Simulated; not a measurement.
# SiO₂: infrared lines

Stishovite (SiO₂, space group P4₂/mnm, No. 136), a = 4.155 Å and c = 2.661 Å. Zone-centre modes computed with LDA by linear response on a 2 × 2 × 4 mesh of wavevectors (a plane-wave cutoff of 420 eV and 6 × 6 × 8 k-points), at the computed lattice constants. Each line is drawn with a width of 8 cm⁻¹, chosen for the plot; the lines are those of transverse modes, and the longitudinal ones of polar modes lie higher.

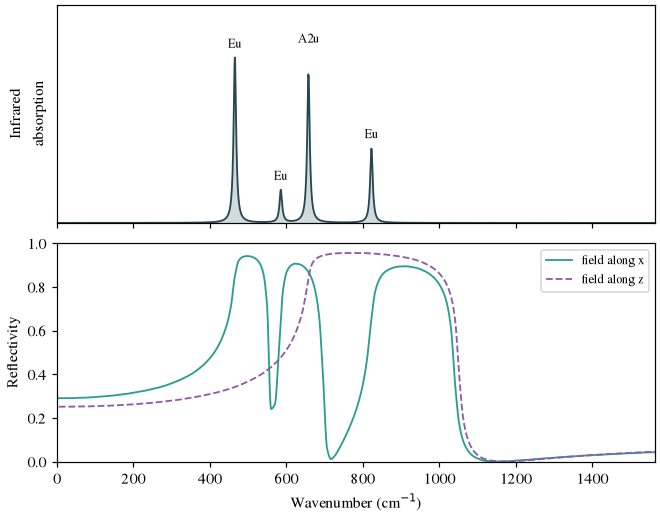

The primitive cell has six atoms, so there are 15 optical modes at the zone centre; they fall on 11 frequencies. In the infrared spectrum the Eu mode at 465.6 cm⁻¹ is the strongest. With the field along x more than 80 % of the light is reflected from about 460 to 545 cm⁻¹, from about 595 to 675 cm⁻¹ and from about 835 to 1005 cm⁻¹: reststrahlen bands. The reflectivity treats each mode as an oscillator whose damping is assumed to be 2 % of its frequency.

| frequency (cm⁻¹) | modes | symmetry | infrared (strongest = 100) |
| --- | --- | --- | --- |
| 218.5 | 1 | B1g | 0 |
| 383.6 | 1 | B1u | 0 |
| 465.6 | 2 | Eu | 100 |
| 583.8 | 2 | Eg | 0 |
| 585.8 | 2 | Eu | 20 |
| 589.1 | 1 | A2g | 0 |
| 658.1 | 1 | A2u | 90 |
| 753.3 | 1 | A1g | 0 |
| 757.8 | 1 | B1u | 0 |
| 822.8 | 2 | Eu | 45 |
| 947.2 | 1 | B2g | 0 |

Measured cost: 2.1 min on 4 threads of Arm Neoverse V1, shared host (DFPT phonons, LDA, SiO2, 6 atoms, k-mesh 6×6×8, cutoff 420 eV, q-mesh 2×2×4).
